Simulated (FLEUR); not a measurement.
# Magnetic order in a calculation of Mn₃GaC

Mn₃GaC, cubic, space group Pm3̄m (No. 221). Collinear spins, LDA in FLEUR. Red arrows stand for moments up, blue ones for moments down; the arrows' direction in space is only a way to draw them. Other atoms are drawn small. Thin lines mark a cell that repeats in the calculation.

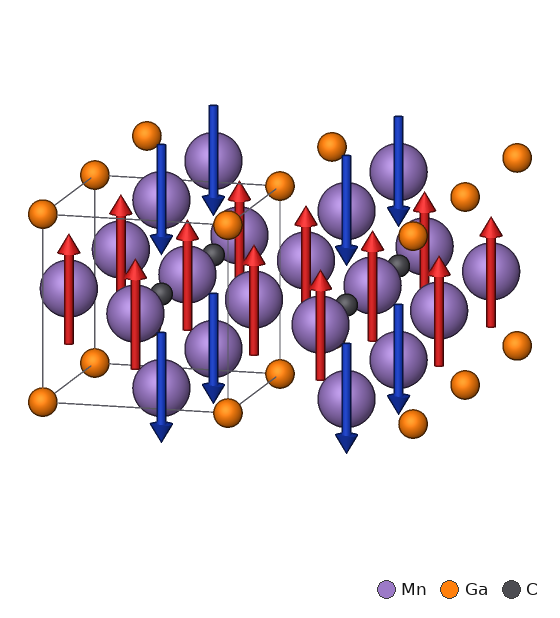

The Mn atoms carry 1.42 to 2.17 μB each, as FLEUR attributes them to the atoms. The moments don't cancel: 0.62 μB remain in this cell. Whether this order is the lowest in energy takes runs of other orders to tell.

Cost of the run (FLEUR, SCF, LDA, LAPW, spin-polarised, Mn3GaC, 5 atoms, k-mesh 8×8×8): 4.5 min of wall time on 4 MPI ranks of Arm Neoverse V2, shared host.
